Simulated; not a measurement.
**V2N3: geometry relaxation (part 1 of 2)**

V2N3 (5 atoms in the cell), computed with DFT PBEsol, scalar-relativistic, plane waves, PAW, no spin polarisation.

The structure derives from a Materials Project entry. It belongs to a series of runs on one base structure; here: relaxed again under DFT PBEsol, scalar-relativistic, plane waves, PAW. Figures and captions count atoms from 1; the log counts them from 0 in places.

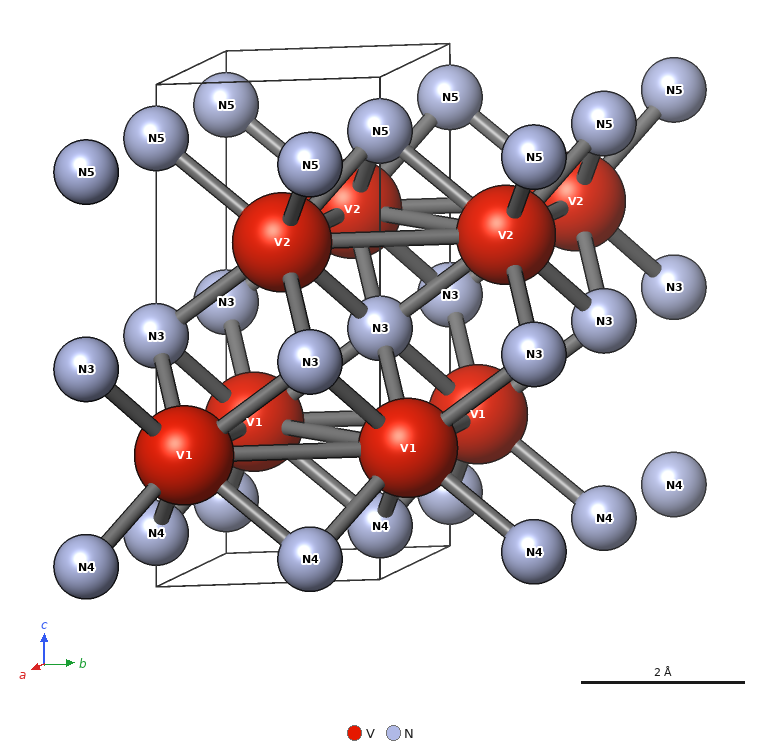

Figure 1. The structure as given in the input (ball-and-stick view of the cell of the calculation, repeated 2 × 2 × 1, seen slightly off an axis; atoms are numbered from 1 in the order of the input).

The input:
```yaml
crystal:
  lattice:
    - [2.8138463285, 0.0, 0.0]
    - [-1.4069231643, 2.4368624028, 0.0]
    - [0.0, 0.0, 6.2440942697]
  atoms:
    - { symbol: V, position: [0.6666666667, 0.3333333333, 0.3015775735] }
    - { symbol: V, position: [0.3333333333, 0.6666666667, 0.6984224265] }
    - { symbol: "N", position: [0.0, 0.0, 0.5] }
    - { symbol: "N", position: [0.0, 0.0, 0.1071664332] }
    - { symbol: "N", position: [0.0, 0.0, 0.8928335668] }
basis:
  ecutwfc: 420
kpoints:
  mp_grid: { grid: [12, 12, 6] }
hamiltonian:
  xc: pbesol
scf:
  occupations: { method: gaussian, width: 0.1 }
output:
  forces: true
  stress: true
  eigenvalues: true
relax:
  adjacent_minimum: "off"
  f_tol: 0.005
  max_steps: 50
  cell: { stress_tol: 0.05 }
```

Launched with:
```bash
dft run input.yaml --threads 1 --pin off --max-ram 2560MiB --backend cpu --events-out ev --progress --plain --runs-dir out
```

Log:
```
Engine: dft, x86_64-unknown-linux-gnu
Pseudopotentials: kind: paw
Pseudopotential: V, paw, valence charge 13, recommended cutoff 420 eV (normal), V.paw
Pseudopotential: N, paw, valence charge 5, recommended cutoff 420 eV (normal), N.paw
Functional definition: PBEsol
  exchange = pbesol_x
  correlation = pbesol_c
Crystal: 5 atoms, lattice volume = 42.815 Å³
Basis set: ecut = 420 eV, 837 PW (Γ), exchange–correlation on 40×40×90 points (8 copies of the dense FFT grid, shifted against one another)
Bands: 26, of which v1, the nominal top of the filled ones, is band 21 counted from 1 (20 counted from 0)
Symmetry: 12 space group operations
Space group: P-3m1 (ITA 164), of the structure as read, at distance tolerance 3.5e-5 Å
k-points: 100 of 864
Non-local potential: V, projectors of the file, l = 0: 3, l = 1: 2, l = 2: 3, l = 3: 1
Non-local potential: N, projectors of the file, l = 0: 2, l = 1: 2, l = 2: 1
PAW form: soft (Blöchl's): semilocal exchange-correlation on the pseudo side does not see the compensation charge
PAW frozen core: V, regenerated for the run's functional, and the local potential with it (the file was generated under x = pbe(κ = 0.804, μ = 0.2195149727645171), c = pbe(β = 0.06672455060314922))
PAW frozen core: N, regenerated for the run's functional, and the local potential with it (the file was generated under x = pbe(κ = 0.804, μ = 0.2195149727645171), c = pbe(β = 0.06672455060314922))
PAW one-centre angular grid: V, 590 points (default); XC on 64 Gauss nodes
PAW one-centre angular grid: N, 110 points (default); XC on 64 Gauss nodes
Initial density: superposition of atomic densities (neutral atoms: chi_scale 0, normalization atom), corrected by the library's trained network
Initial wavefunctions: pseudopotential atomic-orbital guess
Functional: x = pbesol(κ = 0.804, μ = 0.12345679012345678), c = pbesol(β = 0.046)
SCF iter   1: F=—  HF=-6910.844543 eV  |F-HF|=—  |Δ(HF+E_count)|=         —  Δρ=1.98e-2  dr2=1.89e-1  ethr=1.77e-3  ⟨swp⟩=5.1  Hψ=9934  notcnv=0
preconditioner: auto → Kerker (q_TF=auto, 2.709 Å⁻¹)  [metal: Δε(μ)=0.033 eV  Ē_g=8.991 eV  σ=0.100 eV  W_gap=0.19  n_scr=10 (ndim 8)  ℏωp=28.4 eV  f_vac=0.000  D(μ)=2.08/eV (n_scr^D=22)]
SCF iter   2: F=—  HF=-6910.816034 eV  |F-HF|=—  |Δ(HF+E_count)|=   2.85e-2  Δρ=9.36e-3  dr2=5.69e-2  ethr=4.61e-4  ⟨swp⟩=2.0  Hψ=3819  notcnv=0  defer=84
SCF iter   3: F=—  HF=-6910.807010 eV  |F-HF|=—  |Δ(HF+E_count)|=   9.02e-3  Δρ=2.20e-3  dr2=7.89e-3  ethr=1.39e-4  ⟨swp⟩=2.0  Hψ=3032  notcnv=0  defer=84
SCF iter   4: F=—  HF=-6910.805457 eV  |F-HF|=—  |Δ(HF+E_count)|=   1.55e-3  Δρ=6.79e-4  dr2=6.84e-4  ethr=1.93e-5  ⟨swp⟩=2.1  Hψ=3126  notcnv=0  defer=84
SCF iter   5: F=—  HF=-6910.805348 eV  |F-HF|=—  |Δ(HF+E_count)|=   1.08e-4  Δρ=2.39e-4  dr2=2.55e-5  ethr=1.67e-6  ⟨swp⟩=2.0  Hψ=3316  notcnv=0  defer=84
SCF iter   6: F=—  HF=-6910.805324 eV  |F-HF|=—  |Δ(HF+E_count)|=   2.40e-5  Δρ=7.76e-5  dr2=3.72e-6  ethr=6.21e-8  ⟨swp⟩=2.0  Hψ=3665  notcnv=0  defer=84
SCF iter   7: F=—  HF=-6910.805324 eV  |F-HF|=—  |Δ(HF+E_count)|=   8.31e-8  Δρ=2.03e-5  dr2=1.95e-7  ethr=9.07e-9  ⟨swp⟩=2.0  Hψ=3760  notcnv=0  defer=84
SCF iter   8: F=-6910.805324 eV  HF=-6910.805324 eV  |F-HF|=1.00e-8  |Δ(HF+E_count)|=   2.60e-8  Δρ=5.90e-6  dr2=1.66e-8  ethr=2.44e-10  ⟨swp⟩=8.3  Hψ=10430  notcnv=0
SCF 1 converged in 8 iterations: F = -6910.805324 eV  dr2 = 1.66e-8
  greatest PAW one-centre occupation: 1.000 electrons in one spin orbital (limit 2), on the V atom at site 1 (counted from 0), in its partial waves of l = 0
relax step   1: F+E_penalty+E_count = -6910.80532434 eV  Δ(F+E_penalty+E_count) = +0.000e0 eV  max|allowed force component| = 8.539e-2 eV/Å  Δτ_max = 0.0000 Å  P = -9.651 GPa  Ω = 42.815 Å³  (8 SCF iters, dr2 threshold 1.00e-7 eV, accepted)
Crystal: 5 atoms, lattice volume = 41.880 Å³
Basis set: ecut = 420 eV, 825 PW (Γ), exchange–correlation on 40×40×90 points (8 copies of the dense FFT grid, shifted against one another)
Initial density: handed on by an earlier stage of this run
Initial wavefunctions: those handed on with the density
iter 1 solved again at ethr=5.82e-5 eV; its pass at ethr=3.10e-3 eV (dr2=2.39e-2 eV) is discarded
SCF iter   1: F=—  HF=-6910.850469 eV  |F-HF|=—  |Δ(HF+E_count)|=         —  Δρ=4.65e-3  dr2=2.54e-2  ethr=5.82e-5  ⟨swp⟩=1.0  Hψ=15059  notcnv=0
preconditioner: auto → Kerker (q_TF=auto, 2.719 Å⁻¹)  [metal: Δε(μ)=0.031 eV  Ē_g=9.132 eV  σ=0.100 eV  W_gap=0.17  n_scr=10 (ndim 8)  ℏωp=28.7 eV  f_vac=0.000  D(μ)=2.04/eV (n_scr^D=22)]
SCF iter   2: F=—  HF=-6910.847885 eV  |F-HF|=—  |Δ(HF+E_count)|=   2.58e-3  Δρ=2.02e-3  dr2=8.61e-3  ethr=5.82e-5  ⟨swp⟩=1.6  Hψ=2677  notcnv=0
SCF iter   3: F=—  HF=-6910.846493 eV  |F-HF|=—  |Δ(HF+E_count)|=   1.39e-3  Δρ=7.85e-4  dr2=1.43e-3  ethr=2.10e-5  ⟨swp⟩=2.0  Hψ=2907  notcnv=0
SCF iter   4: F=—  HF=-6910.846191 eV  |F-HF|=—  |Δ(HF+E_count)|=   3.02e-4  Δρ=2.68e-4  dr2=3.74e-5  ethr=3.49e-6  ⟨swp⟩=2.0  Hψ=3408  notcnv=0
SCF iter   5: F=—  HF=-6910.846174 eV  |F-HF|=—  |Δ(HF+E_count)|=   1.63e-5  Δρ=1.05e-4  dr2=4.04e-6  ethr=9.13e-8  ⟨swp⟩=2.0  Hψ=3715  notcnv=0
SCF iter   6: F=-6910.846174 eV  HF=-6910.846174 eV  |F-HF|=2.90e-7  |Δ(HF+E_count)|=   2.58e-7  Δρ=2.98e-5  dr2=4.67e-7  ethr=1.22e-9  ⟨swp⟩=6.8  Hψ=10872  notcnv=0
SCF 2 converged in 6 iterations: F = -6910.846174 eV  dr2 = 4.67e-7
relax step   2: F+E_penalty+E_count = -6910.84617365 eV  Δ(F+E_penalty+E_count) = -4.085e-2 eV  max|allowed force component| = 4.560e-2 eV/Å  Δτ_max = 0.0015 Å  P = -3.242 GPa  Ω = 41.880 Å³  energy of the carried Pulay correction = +4.281e-3 eV  (6 SCF iters, dr2 threshold 5.00e-7 eV, accepted)
Crystal: 5 atoms, lattice volume = 41.457 Å³
Basis set: ecut = 420 eV, 813 PW (Γ), exchange–correlation on 40×40×90 points (8 copies of the dense FFT grid, shifted against one another)
iter 1 solved again at ethr=1.85e-5 eV; its pass at ethr=3.10e-3 eV (dr2=7.57e-3 eV) is discarded
SCF iter   1: F=—  HF=-6910.853592 eV  |F-HF|=—  |Δ(HF+E_count)|=         —  Δρ=2.62e-3  dr2=6.48e-3  ethr=1.85e-5  ⟨swp⟩=1.2  Hψ=13047  notcnv=0
preconditioner: auto → Kerker (q_TF=auto, 2.723 Å⁻¹)  [metal: Δε(μ)=0.037 eV  Ē_g=9.218 eV  σ=0.100 eV  W_gap=0.20  n_scr=10 (ndim 8)  ℏωp=28.8 eV  f_vac=0.000  D(μ)=2.02/eV (n_scr^D=22)]
SCF iter   2: F=—  HF=-6910.852874 eV  |F-HF|=—  |Δ(HF+E_count)|=   7.18e-4  Δρ=1.14e-3  dr2=2.21e-3  ethr=1.58e-5  ⟨swp⟩=1.8  Hψ=2687  notcnv=0
SCF iter   3: F=—  HF=-6910.852504 eV  |F-HF|=—  |Δ(HF+E_count)|=   3.70e-4  Δρ=3.83e-4  dr2=3.83e-4  ethr=5.38e-6  ⟨swp⟩=2.0  Hψ=2874  notcnv=0
SCF iter   4: F=—  HF=-6910.852419 eV  |F-HF|=—  |Δ(HF+E_count)|=   8.46e-5  Δρ=1.49e-4  dr2=1.19e-5  ethr=9.34e-7  ⟨swp⟩=2.0  Hψ=3126  notcnv=0
SCF iter   5: F=—  HF=-6910.852418 eV  |F-HF|=—  |Δ(HF+E_count)|=   1.79e-6  Δρ=4.74e-5  dr2=8.07e-7  ethr=2.89e-8  ⟨swp⟩=2.0  Hψ=3682  notcnv=0
SCF iter   6: F=-6910.852417 eV  HF=-6910.852418 eV  |F-HF|=6.35e-8  |Δ(HF+E_count)|=   5.83e-8  Δρ=1.65e-5  dr2=1.07e-7  ethr=1.22e-9  ⟨swp⟩=5.5  Hψ=10394  notcnv=0
SCF 3 converged in 6 iterations: F = -6910.852417 eV  dr2 = 1.07e-7
relax step   3: F+E_penalty+E_count = -6910.85241745 eV  Δ(F+E_penalty+E_count) = -6.244e-3 eV  max|allowed force component| = 2.533e-2 eV/Å  Δτ_max = 0.0025 Å  P = +0.435 GPa  Ω = 41.457 Å³  energy of the carried Pulay correction = +6.246e-3 eV  (6 SCF iters, dr2 threshold 5.00e-7 eV, accepted)
Crystal: 5 atoms, lattice volume = 41.484 Å³
iter 1 solved again at ethr=1.54e-7 eV; its pass at ethr=3.10e-3 eV (dr2=6.33e-5 eV) is discarded
SCF iter   1: F=—  HF=-6910.852552 eV  |F-HF|=—  |Δ(HF+E_count)|=         —  Δρ=3.84e-4  dr2=5.93e-5  ethr=1.54e-7  ⟨swp⟩=2.3  Hψ=14669  notcnv=0
preconditioner: auto → Kerker (q_TF=auto, 2.723 Å⁻¹)  [metal: Δε(μ)=0.040 eV  Ē_g=9.209 eV  σ=0.100 eV  W_gap=0.22  n_scr=10 (ndim 8)  ℏωp=28.8 eV  f_vac=0.000  D(μ)=2.00/eV (n_scr^D=22)]
SCF iter   2: F=—  HF=-6910.852538 eV  |F-HF|=—  |Δ(HF+E_count)|=   1.46e-5  Δρ=1.78e-4  dr2=1.39e-5  ethr=1.45e-7  ⟨swp⟩=2.2  Hψ=3257  notcnv=0
SCF iter   3: F=—  HF=-6910.852534 eV  |F-HF|=—  |Δ(HF+E_count)|=   3.71e-6  Δρ=4.97e-5  dr2=2.13e-6  ethr=3.40e-8  ⟨swp⟩=2.5  Hψ=3685  notcnv=0
iter 4 did not close the SCF: its close was put off for the readings that it lacked (scf_convergence_deferred on its scf_iter line)
SCF iter   4: F=-6910.852533 eV  HF=-6910.852533 eV  |F-HF|=2.94e-7  |Δ(HF+E_count)|=   5.41e-7  Δρ=1.48e-5  dr2=3.33e-7  ethr=5.18e-9  ⟨swp⟩=2.2  Hψ=3616  notcnv=0
iter 5 did not close the SCF: its close was put off for the readings that it lacked (scf_convergence_deferred on its scf_iter line)
SCF iter   5: F=-6910.852533 eV  HF=-6910.852533 eV  |F-HF|=2.15e-8  |Δ(HF+E_count)|=   4.04e-8  Δρ=6.26e-6  dr2=2.95e-8  ethr=8.13e-10  ⟨swp⟩=2.0  Hψ=3009  notcnv=0
SCF iter   6: F=-6910.852533 eV  HF=-6910.852533 eV  |F-HF|=2.13e-9  |Δ(HF+E_count)|=   6.58e-9  Δρ=1.85e-6  dr2=2.89e-9  ethr=7.19e-11  ⟨swp⟩=2.0  Hψ=7598  notcnv=0
SCF 4 converged in 6 iterations: F = -6910.852533 eV  dr2 = 2.89e-9
relax step   4: F+E_penalty+E_count = -6910.85253333 eV  Δ(F+E_penalty+E_count) = -1.159e-4 eV  max|allowed force component| = 1.574e-2 eV/Å  Δτ_max = 0.0006 Å  P = +0.033 GPa  Ω = 41.484 Å³  energy of the carried Pulay correction = +6.121e-3 eV  (6 SCF iters, dr2 threshold 5.00e-7 eV, accepted)
Crystal: 5 atoms, lattice volume = 41.490 Å³
iter 1 solved again at ethr=2.56e-8 eV; its pass at ethr=3.10e-3 eV (dr2=1.05e-5 eV) is discarded
SCF iter   1: F=—  HF=-6910.852515 eV  |F-HF|=—  |Δ(HF+E_count)|=         —  Δρ=8.35e-5  dr2=9.11e-6  ethr=2.56e-8  ⟨swp⟩=2.0  Hψ=13044  notcnv=0
SCF iter   2: F=—  HF=-6910.852511 eV  |F-HF|=—  |Δ(HF+E_count)|=   4.78e-6  Δρ=3.51e-5  dr2=2.69e-6  ethr=2.22e-8  ⟨swp⟩=1.7  Hψ=2678  notcnv=0
SCF iter   3: F=—  HF=-6910.852510 eV  |F-HF|=—  |Δ(HF+E_count)|=   3.76e-7  Δρ=1.30e-5  dr2=4.10e-7  ethr=6.56e-9  ⟨swp⟩=2.0  Hψ=2743  notcnv=0
SCF iter   4: F=—  HF=-6910.852510 eV  |F-HF|=—  |Δ(HF+E_count)|=   8.67e-8  Δρ=5.92e-6  dr2=1.84e-8  ethr=1.00e-9  ⟨swp⟩=2.0  Hψ=3024  notcnv=0
iter 5 did not close the SCF: its close was put off for the readings that it lacked (scf_convergence_deferred on its scf_iter line)
SCF iter   5: F=-6910.852510 eV  HF=-6910.852510 eV  |F-HF|=1.76e-9  |Δ(HF+E_count)|=   3.33e-9  Δρ=2.37e-6  dr2=2.94e-9  ethr=4.49e-11  ⟨swp⟩=2.0  Hψ=3488  notcnv=0
SCF iter   6: F=-6910.852510 eV  HF=-6910.852510 eV  |F-HF|=2.46e-11  |Δ(HF+E_count)|=  1.71e-10  Δρ=5.47e-7  dr2=9.64e-11  ethr=7.16e-12  ⟨swp⟩=2.1  Hψ=7471  notcnv=0
SCF 5 converged in 6 iterations: F = -6910.852510 eV  dr2 = 9.64e-11
relax step   5: F+E_penalty+E_count = -6910.85251009 eV  Δ(F+E_penalty+E_count) = +2.324e-5 eV  max|allowed force component| = 9.935e-3 eV/Å  Δτ_max = 0.0001 Å  P = -0.001 GPa  Ω = 41.490 Å³  energy of the carried Pulay correction = +6.091e-3 eV  (6 SCF iters, dr2 threshold 1.55e-8 eV, accepted)
Crystal: 5 atoms, lattice volume = 41.489 Å³
iter 1 solved again at ethr=1.31e-9 eV; its pass at ethr=3.10e-3 eV (dr2=5.37e-7 eV) is discarded
SCF iter   1: F=—  HF=-6910.852518 eV  |F-HF|=—  |Δ(HF+E_count)|=         —  Δρ=3.85e-5  dr2=5.58e-7  ethr=1.31e-9  ⟨swp⟩=2.0  Hψ=13403  notcnv=0
SCF iter   2: F=—  HF=-6910.852514 eV  |F-HF|=—  |Δ(HF+E_count)|=   3.98e-6  Δρ=2.04e-5  dr2=2.24e-7  ethr=1.31e-9  ⟨swp⟩=1.1  Hψ=2614  notcnv=0
SCF iter   3: F=—  HF=-6910.852514 eV  |F-HF|=—  |Δ(HF+E_count)|=   5.07e-8  Δρ=3.86e-6  dr2=3.42e-8  ethr=5.47e-10  ⟨swp⟩=2.0  Hψ=3776  notcnv=0
iter 4 did not close the SCF: its close was put off for the readings that it lacked (scf_convergence_deferred on its scf_iter line)
SCF iter   4: F=-6910.852514 eV  HF=-6910.852514 eV  |F-HF|=3.36e-9  |Δ(HF+E_count)|=   5.66e-9  Δρ=2.23e-6  dr2=4.52e-9  ethr=8.33e-11  ⟨swp⟩=2.0  Hψ=2959  notcnv=0
iter 5 did not close the SCF: its close was put off for the readings that it lacked (scf_convergence_deferred on its scf_iter line)
SCF iter   5: F=-6910.852514 eV  HF=-6910.852514 eV  |F-HF|=2.96e-10  |Δ(HF+E_count)|=  9.62e-10  Δρ=6.90e-7  dr2=3.98e-10  ethr=1.10e-11  ⟨swp⟩=2.0  Hψ=3645  notcnv=0
SCF iter   6: F=-6910.852514 eV  HF=-6910.852514 eV  |F-HF|=8.19e-12  |Δ(HF+E_count)|=  1.91e-11  Δρ=2.02e-7  dr2=1.62e-11  ethr=1.00e-12  ⟨swp⟩=2.0  Hψ=6868  notcnv=0
SCF 6 converged in 6 iterations: F = -6910.852514 eV  dr2 = 1.62e-11
relax step   6: F+E_penalty+E_count = -6910.85251443 eV  Δ(F+E_penalty+E_count) = -4.335e-6 eV  max|allowed force component| = 5.039e-4 eV/Å  Δτ_max = 0.0001 Å  P = -0.001 GPa  Ω = 41.489 Å³  energy of the carried Pulay correction = +6.094e-3 eV  (6 SCF iters, dr2 threshold 6.17e-9 eV, accepted)
Initial wavefunctions: pseudopotential atomic-orbital guess (no wavefunctions were taken with the density)
iter 1 solved again at ethr=5.60e-8 eV; its pass at ethr=3.10e-3 eV (dr2=2.30e-5 eV) is discarded
SCF iter   1: F=—  HF=-6910.847248 eV  |F-HF|=—  |Δ(HF+E_count)|=         —  Δρ=2.02e-4  dr2=2.80e-6  ethr=5.60e-8  ⟨swp⟩=4.0  Hψ=17422  notcnv=0
SCF iter   2: F=—  HF=-6910.847244 eV  |F-HF|=—  |Δ(HF+E_count)|=   3.78e-6  Δρ=1.05e-4  dr2=5.97e-7  ethr=6.84e-9  ⟨swp⟩=2.1  Hψ=3634  notcnv=0
SCF iter   3: F=—  HF=-6910.847245 eV  |F-HF|=—  |Δ(HF+E_count)|=   9.51e-7  Δρ=1.71e-5  dr2=1.75e-8  ethr=1.46e-9  ⟨swp⟩=2.0  Hψ=3628  notcnv=0
SCF iter   4: F=—  HF=-6910.847245 eV  |F-HF|=—  |Δ(HF+E_count)|=   2.48e-8  Δρ=1.55e-6  dr2=2.37e-10  ethr=4.27e-11  ⟨swp⟩=2.0  Hψ=3849  notcnv=0
SCF iter   5: F=—  HF=-6910.847245 eV  |F-HF|=—  |Δ(HF+E_count)|=  5.38e-10  Δρ=6.65e-7  dr2=1.41e-10  ethr=1.00e-12  ⟨swp⟩=2.0  Hψ=4657  notcnv=0
SCF iter   6: F=-6910.847245 eV  HF=-6910.847245 eV  |F-HF|=1.82e-12  |Δ(HF+E_count)|=  1.46e-11  Δρ=1.09e-7  dr2=3.19e-12  ethr=1.00e-12  ⟨swp⟩=3.6  Hψ=9625  notcnv=0
SCF 7 converged in 6 iterations: F = -6910.847245 eV  dr2 = 3.19e-12
relax step   7: F+E_penalty+E_count = -6910.84724509 eV  Δ(F+E_penalty+E_count) = +5.269e-3 eV  max|allowed force component| = 4.427e-4 eV/Å  Δτ_max = 0.0000 Å  P = -0.193 GPa  Ω = 41.489 Å³  stress off target by 2.49e-1 GPa  SCF on the basis re-selected at this cell (its energy is not comparable with the rows above)  (6 SCF iters)
basis re-selected at this cell: Δ(F+E_penalty+E_count) = +5.269e-3 eV, ΔP = -0.191 GPa vs the last step (what re-selecting the basis moved, of the pressure what is left beyond the Pulay correction that the steps carried, after the strain that the cell walked since its last selection, with what the two solves' SCF thresholds leave and, on support functions, any second-order correction that the steps lacked; it is no measure of the basis error at this ecutwfc). This SCF's stress stands 2.49e-1 GPa from its target on what of the cell is left free (relax.cell.stress_tol is 5.00e-2 GPa) and its largest allowed force component is 4.43e-4 eV/Å (relax.f_tol is 5.00e-3 eV/Å): not within both, so this SCF does not close the relaxation
Crystal: 5 atoms, lattice volume = 41.467 Å³
iter 1 solved again at ethr=4.18e-8 eV; its pass at ethr=3.10e-3 eV (dr2=1.71e-5 eV) is discarded
```

Time and hardware: the PBEsol cell relaxation behind this (5 atoms in its input) took 46 s on one thread of Intel Xeon Platinum 8375C (Ice Lake), with a peak memory of 0.43 GiB. The host was shared, and the program was a development build.
